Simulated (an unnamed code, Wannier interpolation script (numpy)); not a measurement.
**Cs: Hall response under strain**

Aim: follow the Hall conductivities of Cs as the cell is strained.

Program: the unnamed code. Level of theory: PBEsol, plane waves, spinors with spin–orbit coupling; Wannier interpolation. Results are calculated unless marked as measured.

## Step 1: Starting point

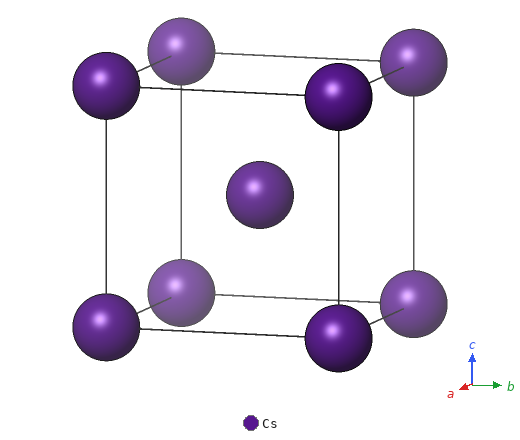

The cell as given, slightly off an axis (caesium purple). This picture shows the conventional cell, with its axes. Some periodic images of atoms are drawn too.

As a file:

```cif
data_structure
_symmetry_space_group_name_H-M 'Im-3m'
_symmetry_Int_Tables_number 229
_cell_length_a 6.0670
_cell_length_b 6.0670
_cell_length_c 6.0670
_cell_angle_alpha 90.000
_cell_angle_beta 90.000
_cell_angle_gamma 90.000
_cell_volume 223.32
loop_
_atom_site_label
_atom_site_type_symbol
_atom_site_symmetry_multiplicity
_atom_site_Wyckoff_symbol
_atom_site_fract_x
_atom_site_fract_y
_atom_site_fract_z
_atom_site_occupancy
Cs1 Cs 2 a 0.00000 0.00000 0.00000 1
```

The cell is taken from the Crystallography Open Database. 

## Step 2: The state with spin–orbit coupling, the unnamed code

Without spin–orbit coupling the spin Hall conductivity of a non-magnetic crystal vanishes, so the run uses two-component states. It also sets the energy scale for the windows of the Wannier step. A path through the zone is solved too, as a test for the model.

input.yaml

```yaml
crystal:
  lattice:
    - [-3.0335, 3.0335, 3.0335]
    - [3.0335, -3.0335, 3.0335]
    - [3.0335, 3.0335, -3.0335]
  atoms:
    - { symbol: Cs, position: [0.0, 0.0, 0.0] }
kpoints:
  mp_grid: { grid: [5, 5, 5] }
  band_path:
    path:
      - [0.0, 0.0, 0.0]
      - [0.5, -0.5, 0.5]
      - [0.0, 0.0, 0.5]
      - [0.0, 0.0, 0.0]
      - [0.25, 0.25, 0.25]
      - [0.5, -0.5, 0.5]
    npoints: 15
scf:
  occupations: { method: fermi_dirac, width: 0.05 }
  n_extra_bands: 9
  max_iter: 120
hamiltonian:
  xc: pbesol
magnetization:
  noncollinear: true
  spin_orbit: true
output:
  write_bands: true
  eigenvalues: true
checkpoint:
  write: ck
```

Command:

```bash
$ dft run input.yaml --threads 2 --pin off --max-ram 5120MiB --backend cpu --events-out ev --progress --plain --runs-dir out
```

Numbers of over 12 decimals in the logs are rounded to 6 here.

The program printed:

```text
scf.n_extra_bands = 9 over 9 filled bands (N_el = 9.0): the run solves 18 bands
Engine: dft, aarch64-unknown-linux-gnu
Pseudopotentials: kind: paw_fr
Pseudopotential: Cs, paw_fr, valence charge 9, recommended cutoff 420 eV (normal), Cs.paw#standard-fr
Functional definition: PBEsol
  exchange = pbesol_x
  correlation = pbesol_c
[...]
k-point 0: bands = [... 5 lower, -7.7620, -7.7620, -7.7620, 0.5577, 0.5577, 4.7734, 4.7734, 4.7734, ... 5 higher]
  k-point 1: bands = [... 5 lower, -7.8079, -7.7711, -7.7711, 0.9964, 0.9964, 4.2604, 4.2604, 4.4012, ... 5 higher]
  k-point 2: bands = [... 5 lower, -7.8783, -7.7855, -7.7855, 2.0028, 2.0028, 3.3739, 3.3739, 3.9767, ... 5 higher]
  k-point 9: bands = [... 5 lower, -7.8806, -7.8731, -7.8731, 2.8399, 2.8399, 3.0528, 3.0528, 4.8337, ... 5 higher]
[key lines of the parts left out:]
SCF converged after 6 iterations
Magnetization: |M| = 0.0000 μB,  M = (+0.0000, +0.0000, +0.0000) μB
Free energy (F): -5589.976188 eV
Fermi energy:    2.321854 eV
```

Run time: 8.4 s. Hardware: 2 threads of Arm Neoverse V2, shared host; peak memory 0.43 GiB; 16 s of CPU time.

Read from the output:

* Fermi energy: 2.322 eV

The run, held to time reversal, converged; its Fermi energy lies at 2.32 eV on this program's zero.

## Step 3: Overlaps and projections

The dense sums are done on a tight-binding model made from this coarse mesh. The frozen window covers the Fermi energy, where the model has to be best; the outer window reaches high to give the trial orbitals states to project on.

Trial orbitals: Cs 6s and Cs 6p (8 spinor functions). The windows are counted from the Fermi energy of the run before: outer to 23.0 eV above it, frozen to 1.7 eV.

input.yaml, the sections that differ from step 2:

```yaml
kpoints:
  mp_grid: { grid: [5, 5, 5] }
checkpoint:
  read: ck
output:
  wannier:
    kmesh: [3, 3, 3]
    projections: [{ species: Cs, l: s, shell: 6 }, { species: Cs, l: p, shell: 6 }]
    seedname: w
    disentanglement: { window: [0.41, 25.32], frozen_window: [0.41, 4.06] }
# crystal, scf, hamiltonian, magnetization: as in step 2
```

The program printed:

```text
Cs: the file doesn't list 6p, so it is added from the neutral free atom; the dataset's partial waves leave at most 4.1e-4 of an orbital's norm unspanned inside its sphere
[...]
Crystal: 1 atoms, lattice volume = 111.659 Å³
Basis set: ecut = 420 eV, 2171 PW (Γ)
Bands: 18, of which v1, the nominal top of the filled ones, is band 9 counted from 1 (8 counted from 0)
[...]
k-point 0: bands = [... 5 lower, -7.7620, -7.7620, -7.7620, 0.5577, 0.5577, 4.7734, 4.7734, 4.7734, ... 5 higher]
  k-point 1: bands = [... 5 lower, -7.8079, -7.7711, -7.7711, 0.9964, 0.9964, 4.2604, 4.2604, 4.4012, ... 5 higher]
  k-point 2: bands = [... 5 lower, -7.8783, -7.7855, -7.7855, 2.0028, 2.0028, 3.3739, 3.3739, 3.9767, ... 5 higher]
  k-point 9: bands = [... 5 lower, -7.8806, -7.8731, -7.8731, 2.8399, 2.8399, 3.0528, 3.0528, 4.8337, ... 5 higher]
[key lines of the parts left out:]
SCF converged after 2 iterations
Magnetization: |M| = 0.0000 μB,  M = (+0.0000, +0.0000, +0.0000) μB
Free energy (F): -5589.976188 eV
Fermi energy:    2.321855 eV
```

It took 34 s on 2 threads; peak memory 0.61 GiB.

The run wrote the overlaps, projections and energies for the next step.

## Step 4: Berry-phase sums

Now the model is summed over the zone. Several meshes show the convergence; the finer ones use the symmetry of the state to skip equivalent points.

A script picks the subspace from the projections, lowers the spread by a short descent, and takes spin and orbital operators from the orthonormalised projections. Pairs of states closer than 0.02 eV are damped in the spin and orbital sums (the key broadening serves the optics alone). Meshes are rounded to multiples of the Wannier mesh, and the results are averaged over the point group, which imposes its zeros and equalities. The tops of the windows are set anew from the energies on the Wannier mesh. 

berry.in

```
seed = w
model = projections
fermi_energy = 2.32185
temperature = 300
threads = 2
electrons = 1
meshes = 24 24 24  48 48 48  72 72 72
reduce_mesh = true
outer_window = 0.41 24.49
frozen_window = 0.41 4.67
subspace_iterations = 15
spread_steps = 150
start = atomic
broadening = 0.1
bands_file = bands.tsv
path = 0 0 0  0.5 -0.5 0.5  -0 0 0.5  0 0 0  0.25 0.25 0.25  0.5 -0.5 0.5
check_window = 1.5
```

Command:

```bash
$ python berry.py berry.in
```

The program printed:

```text
Wannier interpolation of Berry-phase quantities

 bands 100, functions 8, k-points 27 (3 3 3), neighbours 12
 states in the outer window: 78 to 86; frozen: 2 to 6
 subspace: Omega_I = 35.5761 A^2 after 15 iterations; least singular value of the projections 9.09e-09; spread descent 150 steps; share on the trial orbitals 0.6617
 total spread 61.1942 A^2
   n      centre (A)                     spread (A^2)
   1   -0.4079   -0.1716    0.4359     9.8672
   2    0.5939   -0.2989   -0.4774     9.5023
   3    0.2212    0.1942   -3.0132     6.2714
   4   -0.1162    0.2276    2.9281     6.3065
   5    2.8790    0.2862   -0.2103     6.4985
   6   -2.8844    0.0145   -0.0564     6.7429
[...]
sums are averaged over 96 operations of the point group (48 with time reversal)
 Fermi level of the model for 1 electrons at 300 K: 1.9662 eV (-356 meV from the typed one)

 bands on the path within 1.5 eV of the Fermi level: miss against the run's own, r.m.s. 218.4 meV, largest 913 meV (514 levels)
 model ready after 2 s

 anomalous Hall conductivity at the Fermi level (S/cm)
   mesh            T = 0: yz          zx          xy    |  T: yz          zx          xy       seconds   points summed
   24   24   24          0.0         0.0         0.0  |         0.0         0.0         0.0       1.1     13824
   48   48   48          0.0         0.0         0.0  |         0.0         0.0         0.0       0.4      3915
   72   72   72          0.0         0.0         0.0  |         0.0         0.0         0.0       0.9     11151
 mesh 24 24 24: spin Hall z:xy x:yz y:zx      23.6      23.6      23.6; orbital      -3.0      -3.0      -3.0; Nernst   0.000   0.000   0.000
 mesh 48 48 48: spin Hall z:xy x:yz y:zx      34.8      34.8      34.8; orbital       8.5       8.5       8.5; Nernst   0.000   0.000   0.000
 mesh 72 72 72: spin Hall z:xy x:yz y:zx      39.3      39.3      39.3; orbital       9.7       9.7       9.7; Nernst   0.000   0.000   0.000
 largest part removed by the averaging on the shifted mesh 24 24 24 (noise of model and mesh): ahc 36, shc 181, ohc 90

 at the Fermi level, T = 300 K: states below 0.999, density of states 1.255 /eV a cell
[...]
plasma energies xx yy zz (eV):    3.039    3.039    3.039
[...]
spin Hall conductivity ((hbar/e) S/cm); rows current, columns field
   x         0.0        0.0        0.0
             0.0        0.0       39.3
             0.0      -39.3        0.0
   y         0.0        0.0      -39.3
             0.0        0.0        0.0
            39.3        0.0        0.0
   z         0.0       39.3        0.0
           -39.3        0.0        0.0
             0.0        0.0        0.0
 orbital (atom-centred) Hall conductivity ((hbar/e) S/cm); rows current, columns field
   x         0.0        0.0        0.0
             0.0        0.0        9.7
             0.0       -9.7        0.0
   y         0.0        0.0       -9.7
             0.0        0.0        0.0
             9.7        0.0        0.0
   z         0.0        9.7        0.0
            -9.7        0.0        0.0
             0.0        0.0        0.0
[...]
done after 5 s
```

Run time: 5.1 s. Hardware: 2 threads; peak memory 0.29 GiB; 7.4 s of CPU time.

The model misses the run's bands near the Fermi energy by more than 50 meV r.m.s. or 400 meV, so its sums are not taken as properties.

Numbers from this step:

```
least singular value of the projections            : 9.09e-9
miss along the path near the Fermi energy, r.m.s.  : 0.2184 eV
miss along the path near the Fermi energy, largest : 0.9130 eV
```

## Step 5: The state with spin–orbit coupling, the unnamed code

The cell is changed (volume strain +0.060, counted from the unstrained cell), and the chain is run anew.

The cell differs from the one that the last finished run ended in (a 5.254 → 5.357 Å, b 5.254 → 5.357 Å, c 5.254 → 5.357 Å).

input.yaml, the sections that differ from step 3:

```yaml
crystal:
  lattice:
    - [-3.0929955, 3.0929955, 3.0929955]
    - [3.0929955, -3.0929955, 3.0929955]
    - [3.0929955, 3.0929955, -3.0929955]
  atoms:
    - { symbol: Cs, position: [0.0, 0.0, 0.0] }
kpoints:
  mp_grid: { grid: [5, 5, 5] }
  band_path:
    path:
      - [0.0, 0.0, 0.0]
      - [0.5, -0.5, 0.5]
      - [0.0, 0.0, 0.5]
      - [0.0, 0.0, 0.0]
      - [0.25, 0.25, 0.25]
      - [0.5, -0.5, 0.5]
    npoints: 15
output:
  write_bands: true
  eigenvalues: true
checkpoint:
  write: ck
# scf, hamiltonian, magnetization: as in step 3
```

Command:

```bash
$ dft run input.yaml --threads 2 --pin off --max-ram 5120MiB --backend cpu --events-out ev --progress --plain --runs-dir out
```

The program printed:

```text
[...]
Crystal: 1 atoms, lattice volume = 118.358 Å³
Basis set: ecut = 420 eV, 2315 PW (Γ)
Bands: 18, of which v1, the nominal top of the filled ones, is band 9 counted from 1 (8 counted from 0)
Symmetry: 48 space group operations + 48 with time reversal
[...]
k-points: 10 of 125
Projection manifold: j_resolved (fully-relativistic pseudo-atomic orbitals)
[...]
k-point 0: bands = [... 5 lower, -8.0512, -8.0512, -8.0512, 0.3745, 0.3745, 4.4952, 4.4952, 4.4952, ... 5 higher]
  k-point 1: bands = [... 5 lower, -8.0888, -8.0587, -8.0587, 0.7896, 0.7896, 3.9989, 3.9989, 4.1420, ... 5 higher]
  k-point 2: bands = [... 5 lower, -8.1469, -8.0706, -8.0706, 1.7689, 1.7689, 3.0991, 3.0991, 3.7367, ... 5 higher]
  k-point 9: bands = [... 5 lower, -8.1492, -8.1433, -8.1433, 2.6175, 2.6175, 2.8527, 2.8527, 4.4862, ... 5 higher]
[key lines of the parts left out:]
SCF converged after 6 iterations
Magnetization: |M| = 0.0000 μB,  M = (+0.0000, +0.0000, +0.0000) μB
Free energy (F): -5589.971004 eV
Fermi energy:    2.072574 eV
```

Elapsed: 8.8 s, on 2 threads; peak memory 0.44 GiB; 17 s of CPU time.

This step gave:

```
Fermi energy : 2.073 eV
```

The run, held to time reversal, converged; its Fermi energy lies at 2.07 eV on this program's zero.

## Step 6: Overlaps and projections

The Wannier step is made anew for this run.

Trial orbitals: Cs 6s and Cs 6p (8 spinor functions). The windows are counted from the Fermi energy of the run before: outer to 23.0 eV above it, frozen to 1.7 eV.

input.yaml, the sections that differ from step 5:

```yaml
kpoints:
  mp_grid: { grid: [5, 5, 5] }
checkpoint:
  read: ck
output:
  wannier:
    kmesh: [3, 3, 3]
    projections: [{ species: Cs, l: s, shell: 6 }, { species: Cs, l: p, shell: 6 }]
    seedname: w
    disentanglement: { window: [0.22, 25.07], frozen_window: [0.22, 3.78] }
# crystal, scf, hamiltonian, magnetization: as in step 5
```

The program printed:

```text
[...]
Crystal: 1 atoms, lattice volume = 118.358 Å³
Basis set: ecut = 420 eV, 2315 PW (Γ)
Bands: 18, of which v1, the nominal top of the filled ones, is band 9 counted from 1 (8 counted from 0)
Symmetry: 48 space group operations + 48 with time reversal
[...]
k-points: 10 of 125
Projection manifold: j_resolved (fully-relativistic pseudo-atomic orbitals)
[...]
k-point 0: bands = [... 5 lower, -8.0512, -8.0512, -8.0512, 0.3745, 0.3745, 4.4952, 4.4952, 4.4952, ... 5 higher]
  k-point 1: bands = [... 5 lower, -8.0888, -8.0587, -8.0587, 0.7896, 0.7896, 3.9989, 3.9989, 4.1420, ... 5 higher]
  k-point 2: bands = [... 5 lower, -8.1469, -8.0706, -8.0706, 1.7689, 1.7689, 3.0991, 3.0991, 3.7367, ... 5 higher]
  k-point 9: bands = [... 5 lower, -8.1492, -8.1433, -8.1433, 2.6175, 2.6175, 2.8527, 2.8527, 4.4862, ... 5 higher]
[key lines of the parts left out:]
SCF converged after 2 iterations
Magnetization: |M| = 0.0000 μB,  M = (+0.0000, +0.0000, +0.0000) μB
Free energy (F): -5589.971004 eV
Fermi energy:    2.072574 eV
```

Wall time 35 s (2 threads); peak memory 0.62 GiB; 67 s of CPU time.

The run wrote the overlaps, projections and energies for the next step.

## Step 7: Berry-phase sums

The script again builds its own model from the overlaps and sums it.

berry.in

```
seed = w
model = projections
fermi_energy = 2.07257
temperature = 300
threads = 2
electrons = 1
meshes = 21 21 21  48 48 48  72 72 72
reduce_mesh = true
outer_window = 0.22 23.51
frozen_window = 0.22 4.35
subspace_iterations = 15
spread_steps = 150
start = atomic
broadening = 0.05
bands_file = bands.tsv
path = 0 0 0  0.5 -0.5 0.5  -0 0 0.5  0 0 0  0.25 0.25 0.25  0.5 -0.5 0.5
check_window = 1.5
```

Command:

```bash
$ python berry.py berry.in
```

The program printed:

```text
Wannier interpolation of Berry-phase quantities

 bands 100, functions 8, k-points 27 (3 3 3), neighbours 12
 states in the outer window: 78 to 86; frozen: 2 to 6
 subspace: Omega_I = 32.4809 A^2 after 15 iterations; least singular value of the projections 2.17e-10; spread descent 150 steps; share on the trial orbitals 0.6796
 total spread 44.6547 A^2
   n      centre (A)                     spread (A^2)
   1    1.4641   -1.6529   -1.4932     5.5072
   2   -1.5244   -1.5827    1.5422     5.6107
   3   -1.4848   -1.5661    1.5765     5.6994
   4   -1.5368   -1.5705   -1.5584     5.6053
   5   -1.4835    1.5885   -1.5632     5.6371
   6    1.5493   -1.5047    1.5825     5.5583
[...]
sums are averaged over 96 operations of the point group (48 with time reversal)
 Fermi level of the model for 1 electrons at 300 K: 1.7380 eV (-335 meV from the typed one)

 bands on the path within 1.5 eV of the Fermi level: miss against the run's own, r.m.s. 677.5 meV, largest 2401 meV (458 levels)
 model ready after 2 s

 anomalous Hall conductivity at the Fermi level (S/cm)
   mesh            T = 0: yz          zx          xy    |  T: yz          zx          xy       seconds   points summed
   21   21   21          0.0         0.0         0.0  |         0.0         0.0         0.0       0.8      9261
   48   48   48          0.0         0.0         0.0  |         0.0         0.0         0.0       0.4      3915
   72   72   72          0.0         0.0         0.0  |         0.0         0.0         0.0       1.0     11151
 mesh 21 21 21: spin Hall z:xy x:yz y:zx      19.4      19.4      19.4; orbital      -1.9      -1.9      -1.9; Nernst   0.000   0.000   0.000
 mesh 48 48 48: spin Hall z:xy x:yz y:zx       7.7       7.7       7.7; orbital     -17.2     -17.2     -17.2; Nernst   0.000   0.000   0.000
 mesh 72 72 72: spin Hall z:xy x:yz y:zx       3.8       3.8       3.8; orbital     -17.1     -17.1     -17.1; Nernst   0.000   0.000   0.000
 largest part removed by the averaging on the shifted mesh 21 21 21 (noise of model and mesh): ahc 36, shc 73, ohc 29

 at the Fermi level, T = 300 K: states below 1.001, density of states 1.409 /eV a cell
[...]
plasma energies xx yy zz (eV):    3.817    3.817    3.817
[...]
spin Hall conductivity ((hbar/e) S/cm); rows current, columns field
   x         0.0        0.0        0.0
             0.0        0.0        3.8
             0.0       -3.8        0.0
   y         0.0        0.0       -3.8
             0.0        0.0        0.0
             3.8        0.0        0.0
   z         0.0        3.8        0.0
            -3.8        0.0        0.0
             0.0        0.0        0.0
 orbital (atom-centred) Hall conductivity ((hbar/e) S/cm); rows current, columns field
   x         0.0        0.0        0.0
             0.0        0.0      -17.1
             0.0       17.1        0.0
   y         0.0        0.0       17.1
             0.0        0.0        0.0
           -17.1        0.0        0.0
   z         0.0      -17.1        0.0
            17.1        0.0        0.0
             0.0        0.0        0.0
[...]
done after 5 s
```

Elapsed: 4.8 s, on 2 threads; peak memory 0.29 GiB; 6.8 s of CPU time.

The model misses the run's bands near the Fermi energy by more than 50 meV r.m.s. or 400 meV, so its sums are not taken as properties.

This step gave:

* least singular value of the projections: 2.17e-10
* miss along the path near the Fermi energy, r.m.s.: 0.6775 eV
* miss along the path near the Fermi energy, largest: 2.401 eV

[end of part 1 of 2]

[Logs and program files are shortened in this print: banners, set-up blocks, solver, clock and traceback lines can be left out without a mark of their own.]

[Logs are printed without paths, hosts, clocks, repeated set-up lines and the standing remarks that a program may print on its own settings, such as how far it seeks lower states.]

[Hosts, paths, dates, database ids (printed as entryN), source tags and the programs' standing remarks are cut or masked in the printed files.]

[Where a cell is said to come from a database of computed structures, the database is the Materials Project.]

[Lattice constants of own cells that a recipe calls measured were typed without a cited source.]
